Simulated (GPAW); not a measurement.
# VS2 (P-3m1): the V K absorption edge, part 3 of 3

What does one-electron theory with a core hole give for the V K edge of VS2 (P-3m1)?

GPAW 26.7.0; X-ray absorption from dipole matrix elements to empty bands, plane-wave PAW LDA.

So far. Step 4 (Spectrum with XCH, V atom 1): Main maxima below 30 eV (height): 0.8 eV (0.39), 9.8 eV (2.28), 14.6 eV (1.11) and 21.8 eV (1.85). A K edge sees empty p states. The first eV above the zero hold little dipole weight, as the lowest empty bands are of d character; the main edge, of 4p character, rises through 0.6 near 6 eV above the zero. Step 4 (Spectrum with XCH, V atom 1): The total-energy difference is 5446.82 eV. The tabulated edge of the element is 5465 eV.

## (6) Spectrum with XCH, V atom 1

A smaller cell brings the holes closer; here they are 3.3 Å apart.

Changed against the first core-hole run: supercell atoms from 12 to 6; the field's mesh follows (3×3×3 to 5×3×5).

Input file xas.py:

```python
import numpy as np
from ase import Atoms
from ase.parallel import parprint, paropen
from gpaw import GPAW, PW, FermiDirac, Mixer, MixerDif, setup_paths
from gpaw.test import gen
setup_paths.insert(0, '.')
gen('V', name='fch1s', xcname='LDA', corehole=(1, 0, 1), write_xml=True)
from gpaw.mpi import world
world.barrier()

atoms = Atoms('V2S4',
    cell=[[1.63483261, 2.83161315, 0],
     [-4.90449784, 2.83161315, 0],
     [3.26966523, 0, 5.93307177]],
    scaled_positions=[[0, 0, 0],
     [0.5, 0.5, 0],
     [0.38031167, 0.286355, 0.23937667],
     [0.88031167, 0.786355, 0.23937667],
     [0.11968834, 0.213645, 0.76062333],
     [0.61968833, 0.713645, 0.76062333]],
    magmoms=[2.0, -2.0, 0.0, 0.0, 0.0, 0.0],
    pbc=True)
atoms.calc = calc = GPAW(legacy_gpaw=True, mode=PW(430), xc='LDA', setups={0: 'fch1s'},
    kpts={'size': (5, 3, 5), 'gamma': True}, occupations=FermiDirac(0.1),
    charge=-1, mixer=MixerDif(0.05, 8, 50), maxiter=150,
    convergence={'density': 0.0001}, txt='scf.txt')
energy = atoms.get_potential_energy() + calc.get_reference_energy()
ef = calc.get_fermi_level()
out = dict(energy=energy, fermi=ef, forces=atoms.get_forces().tolist(), magmoms=atoms.get_magnetic_moments().tolist())
parprint(f'all-electron energy {energy:.4f} eV, Fermi level {ef:.4f} eV')
ev = np.array([[calc.get_eigenvalues(k, s) for k in range(len(calc.get_ibz_k_points()))] for s in range(calc.get_number_of_spins())])
out['homo'], out['lumo'], out['counts'] = ev[ev < ef].max(), ev[ev > ef].min(), sorted(set((ev < ef).sum((0, 2)).tolist()))
out['filled'] = (ev[:, 0] < ef).sum(1).tolist()

from ase.units import Ha
from gpaw.xas import dipole_matrix_elements
nb = int(calc.get_number_of_electrons() / 2) + 78
top, nb = nb, nb + 8 + nb // 12
nscf = calc.fixed_density(kpts={'size': (5, 4, 5), 'gamma': True}, nbands=nb,
    convergence={'bands': top, 'eigenstates': 1e-5}, maxiter=60, txt='nscf.txt')
cell = atoms.cell.array
ops = [cell.T @ U.T @ np.linalg.inv(cell.T) for U in nscf.wfs.kd.symmetry.op_scc]
E = np.arange(-6, 34, 0.1)
fwhm = np.interp(E, [4, 25], [1.01, 3.5])
Y, X, zero, highest = 0, 0, 1e9, 1e9
for spin in range(nscf.get_number_of_spins()):
    wfs = nscf.wfs
    A = dipole_matrix_elements(wfs.setups[0])
    eps = np.zeros((wfs.kd.nibzkpts, nb))
    d = np.zeros((3, A.shape[1], wfs.kd.nibzkpts, nb), complex)
    for kpt in wfs.kpt_u:
        if kpt.s == spin and 0 in kpt.P_ani:
            eps[kpt.k] = kpt.eps_n * Ha
            d[:, :, kpt.k] = (kpt.weight * wfs.nspins / 2) ** 0.5 * np.inner(A, kpt.P_ani[0])
    world.sum(eps)
    world.sum(d)
    T = np.einsum('amkn,bmkn->abkn', d, d.conj()).real
    T = sum(np.einsum('ai,ijkn,bj->abkn', R, T, R) for R in ops) / len(ops)
    empty = eps > ef
    zero, highest = min(zero, eps[empty].min()), min(highest, eps[:, top - 1].min())
    lines = [(eps, T, empty)] if spin == 0 else lines + [(eps, T, empty)]
for eps, T, empty in lines:
    f = np.einsum('aakn->akn', T).reshape(3, -1)
    x = eps.ravel() - zero
    w = np.interp(x, E, fwhm) / 2.35482
    g = np.exp(-0.5 * ((E[:, None] - x) / w) ** 2) / (w * (2 * np.pi) ** 0.5)
    Y = Y + (f * empty.ravel()) @ g.T
    X = X + (f * ~empty.ravel()) @ g.T
out.update(E=E.round(2).tolist(), xas=Y.tolist(), xes=X.tolist(), zero=zero, valid=highest - zero, nk=len(eps), nb=nb)
for i in range(0, len(E), 10):
    parprint(f'{E[i]:7.2f}', *(f'{v:10.3e}' for v in Y[:, i]))
import json
with paropen('out.json', 'w') as f:
    json.dump(out, f)
```

Started as:

```bash
> OMP_NUM_THREADS=1 mpirun -n 4 gpaw python xas.py
```

Numbers of over 12 decimals in the logs are rounded to 6 here.

The program printed:

```text
Input parameters:
  charge: -1
  convergence: {density: 0.0001}
  kpts: {gamma: True,
         size: (5, 3, 5)}
  maxiter: 150
  mixer: {backend: pulay,
          beta: 0.05,
          method: difference,
          nmaxold: 8,
          weight: 50}
  mode: {ecut: 430.0,
         name: pw}
  occupations: {fixmagmom: False,
                name: fermi-dirac,
                width: 0.1}
  setups: {0: fch1s}

[...]
3s:      -3.276604    -3.276952
3p:      -2.317330    -2.318136
3d:      -0.719610    -0.720213
*f:                   -0.024991
-------------------------------
all-electron energy -89429.7937 eV, Fermi level 5.5992 eV
  -6.00  5.261e-51  5.609e-51  3.185e-52
  -5.00  5.660e-38  6.156e-38  3.404e-39
  -4.00  2.736e-27  3.046e-27  1.627e-28
  -3.00  6.051e-19  6.927e-19  3.521e-20
[...]
32.00  9.623e-07  9.798e-07  9.356e-07
  33.00  9.959e-07  1.033e-06  8.442e-07
[key lines of the parts left out:]
Converged after 36 iterations.
Dipole moment: (0.000000, 0.000000, 0.000000) |e|*Ang
Free energy:    -79.682697
Fermi level: 5.59918
```

Run time: 2.6 min. Hardware: 4 MPI ranks of Intel Xeon Platinum 8559C (Emerald Rapids), shared host; peak memory 0.5 GiB; 10 min of CPU time.

These settings depart from the first run's and aren't meant as converged.

The scaled spectrum changes by 2 % r.m.s. The highest intensity below 24 eV goes from 9.8 eV (2.28) to 9.9 eV (2.35).

| E (eV) | first run | this run |
| --- | --- | --- |
| -2.0 | 0.00 | 0.00 |
| -0.5 | 0.03 | 0.05 |
| 1.0 | 0.37 | 0.34 |
| 2.5 | 0.11 | 0.10 |
| 4.0 | 0.01 | 0.01 |
| 5.5 | 0.21 | 0.22 |
| 7.0 | 1.25 | 1.23 |
| 8.5 | 1.95 | 1.89 |
| 10.0 | 2.27 | 2.35 |
| 11.5 | 1.44 | 1.45 |
| 13.0 | 0.98 | 0.93 |
| 14.5 | 1.10 | 1.10 |
| 16.0 | 0.98 | 1.02 |
| 17.5 | 1.10 | 1.12 |
| 19.0 | 1.34 | 1.32 |
| 20.5 | 1.68 | 1.68 |
| 22.0 | 1.84 | 1.87 |
| 23.5 | 1.66 | 1.65 |
| 25.0 | 1.44 | 1.39 |
| 26.5 | 1.36 | 1.38 |
| 28.0 | 1.43 | 1.45 |
| 29.5 | 1.48 | 1.46 |
| 31.0 | 1.50 | 1.46 |

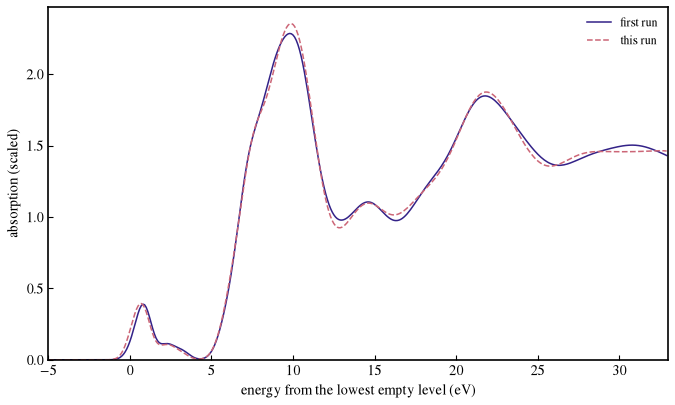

This run beside the first core-hole run.

## (7) Summary of results

```yaml
absorber_and_edge: V K, atom 1 of the ground-state input (counted from 1)
surroundings: 6 S at 2.36 Å (octahedral, site symmetry -3m)
highest_intensity_below_24_ev: 9.8 eV above the zero, height 2.28
photon_energy_of_the_zero_spin_polarised_hole_raw: 5446.8 eV (LDA puts this hole about 14 eV below PBE, itself good to a few eV)
```

The V K edge of atom 1, with 6 S at 2.36 Å (octahedral, site symmetry -3m), has its highest intensity of the first 24 eV at 9.8 eV above the zero, near 5457 eV in photon energy (LDA puts this hole about 14 eV below PBE, itself good to a few eV), 2.3 times the mean level of the first 20 eV (Gaussian full width 1.01 eV up to 4 eV, rising linearly to 3.5 eV at 25 eV). A cell with holes 3.3 Å apart changes the curve by 2 % r.m.s. (2 % after the best shift). At the V K edge of atom 1 polarisation matters most near 9.9 eV, where the curves differ by 0.9 on this scale. The strongest dipole feature below the main edge lies at 0.8 eV (height 0.39); the site has an inversion centre, so it comes from p states mixed with the neighbours' empty states, not from local p–d mixing. The hole lies in one spin channel, while the script sums the empty states of both and takes the lower zero; where the two channels are split, this blurs and shifts the curve. The unit cell's mesh shows no gap over 0.35 eV. That is right for a metallic compound; for a small-gap or correlated insulator it would be the fault of the functional or of the assumed magnetic order, and the hole would be screened too well. Quadrupole 1s→3d transitions, which feed the pre-edge, are not in the dipole spectrum. The starting moments shrank to 0.00 μB or less, so this is hardly a magnetic state. The mesh is coarse (0.31 Å⁻¹ between points), so small maxima may be mesh ripples. Lifetime broadening is put in by hand, and intensities beyond about 20 eV depend on it and on the partial waves. The structure is a computed Materials Project entry and may be a hypothetical form.

[Banner, clock and machine lines of the logs are left out without a mark of their own.]

[Logs are printed without paths, hosts, clocks, repeated set-up lines and the standing remarks that a program may print on its own settings, such as how far it seeks lower states.]

[Hosts, paths, dates, database ids (printed as entryN), source tags and the programs' standing remarks are cut or masked in the printed files.]

[Lists of maxima count a maximum above −3 eV only where it reaches 4 % of the highest in the window and stands out from its surroundings by 2 % of it (1.5 % where it reaches 55 %); shoulders and weaker maxima are passed over, and of the rest the first, up to two pre-edge ones and the few strongest are named.]
